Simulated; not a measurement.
Single-point calculation of TiC

- system: TiC (2 atoms in the cell)
- method: DFT, PBE, plane waves, PAW, spin-polarised

The structure derives from an entry of the Crystallography Open Database. Figures and captions count atoms from 1; the log counts them from 0 in places.

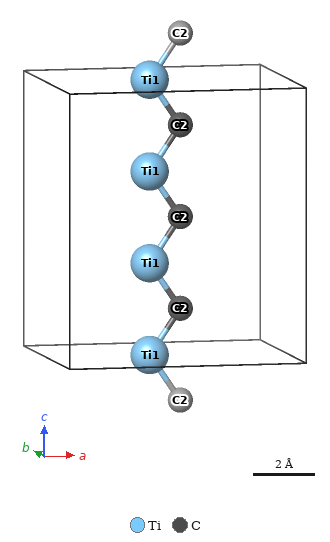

The structure as given in the input (ball-and-stick view of the 3 repeat of the cell, with the vacuum cut short, seen slightly off an axis; neighbours outside the cell are drawn fainter; atoms are numbered from 1 in the order of the input).

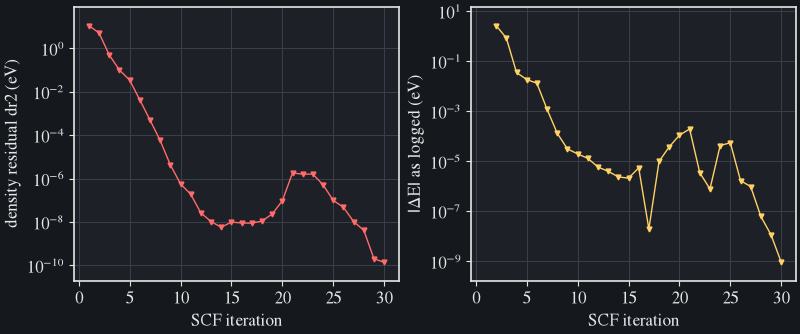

Convergence of the self-consistent field: density residual dr2 and size of the energy change against the SCF iteration. The residual falls unevenly and jumps up by a factor of two or more 3 times on the way down.

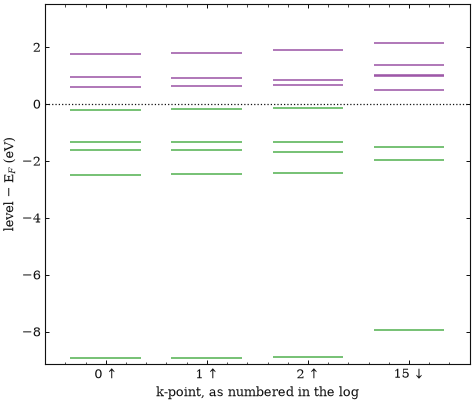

Kohn–Sham levels near the Fermi level (dotted) at the few k-points that the log prints; levels within 0.02 eV of each other stand side by side. The system is metallic on the full mesh.

The input that produced these results follows, with the program's output.

The input:
```yaml
crystal:
  lattice:
    - [10.8, 0.0, 0.0]
    - [0.0, 9.3, 0.0]
    - [0.0, 0.0, 3.0647881972]
  atoms:
    - { symbol: Ti, position: [0.4517302786, 0.5, 0.0], spin: 1.5 }
    - { symbol: C, position: [0.5482697214, 0.5, 0.5], spin: 0.5 }
basis:
  ecutwfc: 420
kpoints:
  mp_grid: { grid: [1, 1, 31] }
hamiltonian:
  xc: pbe
scf:
  occupations: { method: gaussian, width: 0.05 }
  mixing: { preconditioner: local_kerker }
output:
  forces: true
  eigenvalues: true
  stress: true
magnetization:
  spin_polarized: true
```

Run as:
```bash
dft run input.yaml --threads 2 --pin off --max-ram 5120MiB --backend cpu --events-out ev --progress --plain --runs-dir out
```

What the program printed:
```
Engine: dft, x86_64-unknown-linux-gnu
Pseudopotentials: kind: paw
Pseudopotential: Ti, paw, valence charge 12, recommended cutoff 420 eV (normal), Ti.paw
Pseudopotential: C, paw, valence charge 4, recommended cutoff 420 eV (normal), C.paw
Functional definition: PBE
  parameter kappa = 0.804
  parameter beta = 0.06672455060314922
  exchange = pbe_x(kappa = kappa, mu = beta*pi^2/3)
  correlation = pbe_c(beta = beta)
Crystal: 2 atoms, lattice volume = 307.827 Å³
Basis set: ecut = 420 eV, 6009 PW (Γ), exchange–correlation on 150×128×48 points (8 copies of the dense FFT grid, shifted against one another)
Bands: 13, of which v1, the nominal top of the filled ones, is band 8 counted from 1 (7 counted from 0)
Symmetry: 4 space group operations
Space group: Pmm2 (ITA 25), of the structure as read, at distance tolerance 6.8e-5 Å
Magnetic group: BNS 25.57 (UNI 155), of the structure as read, at distance tolerance 6.8e-5 Å
k-points: 16 of 31
Non-local potential: Ti, projectors of the file, l = 0: 3, l = 1: 2, l = 2: 3, l = 3: 1
Non-local potential: C, projectors of the file, l = 0: 2, l = 1: 2, l = 2: 1
PAW form: soft (Blöchl's): semilocal exchange-correlation on the pseudo side does not see the compensation charge
PAW one-centre angular grid: Ti, 590 points (default); XC on 64 Gauss nodes
PAW one-centre angular grid: C, 110 points (default); XC on 64 Gauss nodes
Initial density: superposition of atomic densities (neutral atoms: chi_scale 0, normalization atom)
Starting moments: Σ|m| = 2 μB on 2 of 2 sites
Initial wavefunctions: pseudopotential atomic-orbital guess
Functional: x = pbe(κ = 0.804, μ = 0.2195149727645171), c = pbe(β = 0.06672455060314922)
spin=Collinear: local-Kerker preconditioning applied to the charge; magnetization (m = ρ↑ − ρ↓) channel mixes plain (no charge-response kernel on spin).
SCF iter   1: F=—  HF=-2742.549114 eV  |F-HF|=—  |Δ(HF+E_count)|=         —  Δρ=2.95e-2 (↑2.61e-2 ↓2.95e-2)  dr2=1.13e1  dr2_m=9.74e-1  M=0.257 μB ∫|m|=0.282 μB  β_m=0.30  ethr=3.10e-3  ⟨swp⟩=6.0  Hψ=2470  notcnv=0
Mixer restart at iter 1: flushing history
SCF iter   2: F=—  HF=-2745.219078 eV  |F-HF|=—  |Δ(HF+E_count)|=    2.67e0  Δρ=2.02e-2 (↑1.58e-2 ↓2.02e-2)  dr2=5.15e0  dr2_m=4.93e-1  M=0.258 μB ∫|m|=0.274 μB  β_m=0.56  ethr=3.10e-3  ⟨swp⟩=2.7  Hψ=957  notcnv=0  defer=26
SCF iter   3: F=—  HF=-2746.068768 eV  |F-HF|=—  |Δ(HF+E_count)|=   8.50e-1  Δρ=5.00e-3 (↑4.43e-3 ↓5.00e-3)  dr2=5.01e-1  dr2_m=1.51e-2  M=0.269 μB ∫|m|=0.299 μB  β_m=0.75  ethr=3.10e-3  ⟨swp⟩=4.1  Hψ=1131  notcnv=0  defer=26
SCF iter   4: F=—  HF=-2746.104366 eV  |F-HF|=—  |Δ(HF+E_count)|=   3.56e-2  Δρ=1.81e-3 (↑1.81e-3 ↓1.16e-3)  dr2=1.01e-1  dr2_m=1.05e-3  M=0.298 μB ∫|m|=0.319 μB  β_m=0.87  ethr=3.10e-3  ⟨swp⟩=2.8  Hψ=877  notcnv=0  defer=21
SCF iter   5: F=—  HF=-2746.085901 eV  |F-HF|=—  |Δ(HF+E_count)|=   1.85e-2  Δρ=1.28e-3 (↑1.28e-3 ↓1.21e-3)  dr2=3.51e-2  dr2_m=6.45e-4  M=0.235 μB ∫|m|=0.278 μB  β_m=0.90  ethr=6.34e-4  ⟨swp⟩=2.3  Hψ=742  notcnv=0  defer=21
SCF iter   6: F=—  HF=-2746.099082 eV  |F-HF|=—  |Δ(HF+E_count)|=   1.32e-2  Δρ=5.52e-4 (↑5.52e-4 ↓4.35e-4)  dr2=4.27e-3  dr2_m=1.12e-4  M=0.213 μB ∫|m|=0.258 μB  β_m=0.91  ethr=2.20e-4  ⟨swp⟩=2.6  Hψ=737  notcnv=0  defer=21
SCF iter   7: F=—  HF=-2746.100278 eV  |F-HF|=—  |Δ(HF+E_count)|=   1.20e-3  Δρ=2.14e-4 (↑2.14e-4 ↓2.04e-4)  dr2=5.06e-4  dr2_m=9.58e-6  M=0.201 μB ∫|m|=0.246 μB  β_m=0.86  ethr=2.67e-5  ⟨swp⟩=3.4  Hψ=955  notcnv=0  defer=20
SCF iter   8: F=—  HF=-2746.100410 eV  |F-HF|=—  |Δ(HF+E_count)|=   1.32e-4  Δρ=8.52e-5 (↑5.46e-5 ↓8.52e-5)  dr2=5.75e-5  dr2_m=5.43e-6  M=0.197 μB ∫|m|=0.240 μB  β_m=0.88  ethr=3.16e-6  ⟨swp⟩=2.9  Hψ=695  notcnv=0  defer=20
SCF iter   9: F=—  HF=-2746.100441 eV  |F-HF|=—  |Δ(HF+E_count)|=   3.13e-5  Δρ=3.73e-5 (↑3.29e-5 ↓3.73e-5)  dr2=4.33e-6  dr2_m=3.17e-6  M=0.193 μB ∫|m|=0.234 μB  β_m=0.94  ethr=3.59e-7  ⟨swp⟩=2.1  Hψ=576  notcnv=0  defer=20
SCF iter  10: F=—  HF=-2746.100461 eV  |F-HF|=—  |Δ(HF+E_count)|=   1.97e-5  Δρ=2.15e-5 (↑2.08e-5 ↓2.15e-5)  dr2=5.75e-7  dr2_m=1.16e-6  M=0.188 μB ∫|m|=0.228 μB  β_m=0.97  ethr=2.71e-8  ⟨swp⟩=2.0  Hψ=646  notcnv=0  defer=20
SCF iter  11: F=—  HF=-2746.100474 eV  |F-HF|=—  |Δ(HF+E_count)|=   1.31e-5  Δρ=1.16e-5 (↑9.10e-6 ↓1.16e-5)  dr2=1.91e-7  dr2_m=2.81e-7  M=0.183 μB ∫|m|=0.221 μB  β_m=0.98  ethr=3.60e-9  ⟨swp⟩=2.8  Hψ=739  notcnv=0  defer=20
SCF iter  12: F=—  HF=-2746.100480 eV  |F-HF|=—  |Δ(HF+E_count)|=   5.89e-6  Δρ=6.34e-6 (↑6.34e-6 ↓5.92e-6)  dr2=2.63e-8  dr2_m=1.02e-7  M=0.179 μB ∫|m|=0.215 μB  β_m=0.99  ethr=1.20e-9  ⟨swp⟩=2.9  Hψ=760  notcnv=0  defer=20
SCF iter  13: F=—  HF=-2746.100484 eV  |F-HF|=—  |Δ(HF+E_count)|=   3.97e-6  Δρ=4.18e-6 (↑4.18e-6 ↓3.42e-6)  dr2=1.05e-8  dr2_m=3.94e-8  M=0.173 μB ∫|m|=0.209 μB  β_m=1.00  ethr=1.64e-10  ⟨swp⟩=3.8  Hψ=908  notcnv=0  defer=20
SCF iter  14: F=—  HF=-2746.100486 eV  |F-HF|=—  |Δ(HF+E_count)|=   2.37e-6  Δρ=3.76e-6 (↑3.72e-6 ↓3.76e-6)  dr2=5.78e-9  dr2_m=3.86e-8  M=0.168 μB ∫|m|=0.202 μB  β_m=1.00  ethr=6.59e-11  ⟨swp⟩=4.3  Hψ=1022  notcnv=0  defer=20
SCF iter  15: F=—  HF=-2746.100488 eV  |F-HF|=—  |Δ(HF+E_count)|=   2.11e-6  Δρ=5.17e-6 (↑5.17e-6 ↓4.50e-6)  dr2=9.95e-9  dr2_m=6.50e-8  M=0.163 μB ∫|m|=0.196 μB  β_m=0.79  ethr=3.61e-11  ⟨swp⟩=4.2  Hψ=1026  notcnv=0  defer=20
SCF iter  16: F=-2746.100494 eV  HF=-2746.100493 eV  |F-HF|=6.04e-7  |Δ(HF+E_count)|=   5.44e-6  Δρ=8.22e-6 (↑8.22e-6 ↓7.68e-6)  dr2=9.04e-9  dr2_m=1.77e-7  M=0.155 μB ∫|m|=0.187 μB  β_m=0.29  ethr=3.61e-11  ⟨swp⟩=4.1  Hψ=1032  notcnv=0  defer=20  recentre
SCF iter  17: F=-2746.100494 eV  HF=-2746.100493 eV  |F-HF|=5.99e-7  |Δ(HF+E_count)|=   1.97e-8  Δρ=8.30e-6 (↑8.30e-6 ↓7.87e-6)  dr2=8.86e-9  dr2_m=1.83e-7  M=0.155 μB ∫|m|=0.187 μB  β_m=0.31  ethr=3.61e-11  ⟨swp⟩=2.1  Hψ=543  notcnv=0  defer=20
SCF iter  18: F=-2746.100505 eV  HF=-2746.100503 eV  |F-HF|=1.76e-6  |Δ(HF+E_count)|=   9.88e-6  Δρ=1.37e-5 (↑1.37e-5 ↓1.33e-5)  dr2=1.11e-8  dr2_m=5.12e-7  M=0.147 μB ∫|m|=0.177 μB  β_m=0.83  ethr=3.61e-11  ⟨swp⟩=4.1  Hψ=1032  notcnv=0  defer=20
SCF iter  19: F=-2746.100548 eV  HF=-2746.100541 eV  |F-HF|=7.07e-6  |Δ(HF+E_count)|=   3.78e-5  Δρ=2.69e-5 (↑2.69e-5 ↓2.64e-5)  dr2=2.34e-8  dr2_m=2.00e-6  M=0.130 μB ∫|m|=0.158 μB  β_m=0.95  ethr=3.61e-11  ⟨swp⟩=4.3  Hψ=1061  notcnv=0  defer=20
SCF iter  20: F=-2746.100668 eV  HF=-2746.100651 eV  |F-HF|=1.72e-5  |Δ(HF+E_count)|=   1.10e-4  Δρ=4.21e-5 (↑4.21e-5 ↓4.12e-5)  dr2=9.48e-8  dr2_m=4.87e-6  M=0.103 μB ∫|m|=0.127 μB  β_m=0.52  ethr=3.61e-11  ⟨swp⟩=5.2  Hψ=1155  notcnv=0  defer=20
SCF iter  21: F=-2746.100848 eV  HF=-2746.100846 eV  |F-HF|=1.48e-6  |Δ(HF+E_count)|=   1.95e-4  Δρ=3.20e-5 (↑3.20e-5 ↓1.96e-5)  dr2=1.84e-6  dr2_m=1.79e-6  M=0.063 μB ∫|m|=0.078 μB  β_m=0.39  ethr=3.61e-11  ⟨swp⟩=6.1  Hψ=1297  notcnv=0  defer=20
SCF iter  22: F=-2746.100845 eV  HF=-2746.100843 eV  |F-HF|=1.99e-6  |Δ(HF+E_count)|=   3.47e-6  Δρ=3.15e-5 (↑3.15e-5 ↓2.01e-5)  dr2=1.60e-6  dr2_m=1.80e-6  M=0.064 μB ∫|m|=0.080 μB  β_m=0.39  ethr=3.61e-11  ⟨swp⟩=3.2  Hψ=809  notcnv=0  defer=20  recentre
SCF iter  23: F=-2746.100845 eV  HF=-2746.100843 eV  |F-HF|=1.80e-6  |Δ(HF+E_count)|=   7.83e-7  Δρ=3.15e-5 (↑3.15e-5 ↓1.98e-5)  dr2=1.62e-6  dr2_m=1.81e-6  M=0.064 μB ∫|m|=0.080 μB  β_m=0.39  ethr=3.61e-11  ⟨swp⟩=3.0  Hψ=766  notcnv=0  defer=20  recentre
SCF iter  24: F=-2746.100811 eV  HF=-2746.100801 eV  |F-HF|=9.51e-6  |Δ(HF+E_count)|=   4.21e-5  Δρ=3.65e-5 (↑3.65e-5 ↓3.23e-5)  dr2=5.19e-7  dr2_m=3.29e-6  M=0.076 μB ∫|m|=0.094 μB  β_m=0.39  ethr=3.61e-11  ⟨swp⟩=4.4  Hψ=1091  notcnv=0  defer=20  recentre
SCF iter  25: F=-2746.100857 eV  HF=-2746.100857 eV  |F-HF|=5.26e-7  |Δ(HF+E_count)|=   5.54e-5  Δρ=5.22e-6 (↑5.22e-6 ↓5.08e-6)  dr2=9.97e-8  dr2_m=6.69e-8  M=0.059 μB ∫|m|=0.071 μB  β_m=0.67  ethr=3.61e-11  ⟨swp⟩=5.2  Hψ=1159  notcnv=0  defer=20
SCF iter  26: F=-2746.100859 eV  HF=-2746.100858 eV  |F-HF|=2.26e-7  |Δ(HF+E_count)|=   1.69e-6  Δρ=2.95e-6 (↑2.95e-6 ↓2.85e-6)  dr2=4.80e-8  dr2_m=2.16e-8  M=0.057 μB ∫|m|=0.069 μB  β_m=0.83  ethr=3.61e-11  ⟨swp⟩=3.7  Hψ=863  notcnv=0  defer=20
SCF iter  27: F=-2746.100859 eV  HF=-2746.100859 eV  |F-HF|=2.61e-8  |Δ(HF+E_count)|=   9.70e-7  Δρ=1.02e-6 (↑8.90e-7 ↓1.02e-6)  dr2=1.05e-8  dr2_m=1.08e-9  M=0.054 μB ∫|m|=0.066 μB  β_m=0.90  ethr=3.61e-11  ⟨swp⟩=4.0  Hψ=904  notcnv=0  defer=20
SCF iter  28: F=-2746.100859 eV  HF=-2746.100859 eV  |F-HF|=3.83e-9  |Δ(HF+E_count)|=   6.21e-8  Δρ=5.96e-7 (↑5.85e-7 ↓5.96e-7)  dr2=4.16e-9  dr2_m=1.88e-10  M=0.054 μB ∫|m|=0.065 μB  β_m=0.81  ethr=3.61e-11  ⟨swp⟩=2.8  Hψ=721  notcnv=0  defer=20
SCF iter  29: F=-2746.100859 eV  HF=-2746.100859 eV  |F-HF|=7.10e-10  |Δ(HF+E_count)|=   1.14e-8  Δρ=1.26e-7 (↑1.26e-7 ↓1.03e-7)  dr2=2.03e-10  dr2_m=1.89e-11  M=0.054 μB ∫|m|=0.065 μB  β_m=0.90  ethr=2.60e-11  ⟨swp⟩=2.7  Hψ=712  notcnv=0  defer=20
SCF iter  30: F=-2746.100859 eV  HF=-2746.100859 eV  |F-HF|=8.23e-11  |Δ(HF+E_count)|=  9.14e-10  Δρ=9.79e-8 (↑9.79e-8 ↓8.01e-8)  dr2=1.40e-10  dr2_m=1.50e-12  M=0.054 μB ∫|m|=0.065 μB  ethr=1.27e-12  ⟨swp⟩=6.1  Hψ=2180  notcnv=0
SCF 1 converged in 30 iterations: F = -2746.100859 eV  dr2 = 1.40e-10
  greatest PAW one-centre occupation: 0.999 electrons in one spin orbital (limit 2), on the Ti atom at site 0 (counted from 0), in its partial waves of l = 0
at 8 of the mixer's solves, the last at iteration 22, it left a direction of its history that read negative out of its fit and stepped the other way along it
SCF converged after 30 iterations
Magnetization: 0.0538 μB (8.0269 up, 7.9731 down)
Absolute magnetization: 0.0649 μB (∫|ρ↑−ρ↓|, with the PAW one-centre terms)
Spin contamination: 0.0003 ħ² per cell (⟨S²⟩ above its minimum at these occupations)
Per-site moments (μB) at R_I (Å): [(0.008477821370684563, 0.7645507633937015), (-0.0032143961468680117, 0.7645507633937015)]
Free energy (F): -2746.100859 eV
Harris-Foulkes:  -2746.100859 eV  (|F-HF|=8.23e-11)
Internal energy: -2746.099372 eV  (E = F + TS)
E sigma→0 (E₀):  -2746.100116 eV
Entropy (-TS):   -0.001487 eV (-0.744 meV/atom)
Fermi energy:    -2.819588 eV
--- Per-component energies (eV) ---
  E_band       = -384.839773
  E_kinetic    = 356.280171
  E_local      = -3643.735983  (includes V_loc(G=0)·N_el)
  E_nonlocal   = 37.778324
  E_hartree    = 1609.796658
  E_xc         = -141.998814
  E_vxc        = -176.518428  (∫ρ·V_xc dr)
  E_paw        = -1147.054460  (= ΣΔE_a)
  E_vpaw       = -178.236777  (= ΣTr[D̂ρ^β])
  E_aug_tail   = 0.000135  (compensation charges beyond the density's cutoff)
  E_ewald      = 182.834598
  E_smearing   = -0.001487  (= −TS)
  E_closure    = -0.000000  (closes the sum)
  Σ components = -2746.100859   (vs F -2746.100859, Δ=0.00e0)
--- Forces (eV/Å), atoms counted from 1 ---
  atom   1  Ti     0.00003424     0.00000000     0.00000000
  atom   2  C     -0.00004372     0.00000000     0.00000000
  max |Σ_I F_I| component: 9.47e-6 eV/Å
--- Stress (GPa, compression-positive) ---
       -0.035808       0.000000       0.000000
        0.000000      -0.000650       0.000000
        0.000000       0.000000       0.001103
  P = ⅓ Tr σ = -0.0118 GPa (-0.118 kbar)
--- Band table (eV; the first three rows and the last of 32) ---
  k-point 0 ↑: bands = ["-59.7569", "-36.3599", "-36.1208", "-35.6993", "-11.7557", "-5.3132", "-4.4383", "-4.1422", "-3.0377", "-2.2117", "-1.8827", "-1.0651", "0.7499"]
  k-point 1 ↑: bands = ["-59.7566", "-36.3596", "-36.1205", "-35.7026", "-11.7441", "-5.2970", "-4.4533", "-4.1456", "-3.0154", "-2.1986", "-1.9066", "-1.0272", "0.7640"]
  k-point 2 ↑: bands = ["-59.7558", "-36.3588", "-36.1197", "-35.7120", "-11.7100", "-5.2488", "-4.4935", "-4.1562", "-2.9532", "-2.1592", "-1.9657", "-0.9253", "0.8059"]
  k-point 15 ↓: bands = ["-59.7173", "-36.3198", "-36.0820", "-35.9885", "-10.7457", "-4.7797", "-4.3234", "-2.3376", "-1.8505", "-1.7983", "-1.4580", "-0.6951", "1.3224"]
```

Summary:

```json
{"quantity": "outcome", "value": "converged"}
{"quantity": "electrons treated", "value": "16"}
{"quantity": "free energy", "value": "−2746.1009 eV"}
{"quantity": "Fermi energy", "value": "−2.820 eV"}
{"quantity": "gap on the k-point mesh", "value": "none (metallic)"}
{"quantity": "net moment of the cell", "value": "0.05 μB"}
{"quantity": "integrated absolute moment", "value": "0.06 μB"}
{"quantity": "largest force (length of the vector)", "value": "under 0.001 eV/Å"}
{"quantity": "hardware", "value": "2 threads of Intel Xeon @ 2.50GHz (Skylake/Cascade Lake), 189 GiB of memory available, shared host"}
{"quantity": "wall time", "value": "55 s (CPU time 1.7 min)"}
{"quantity": "peak memory", "value": "0.58 GiB"}
```

Settings chosen away from the usual ones: scf.mixing.preconditioner set to local_kerker.
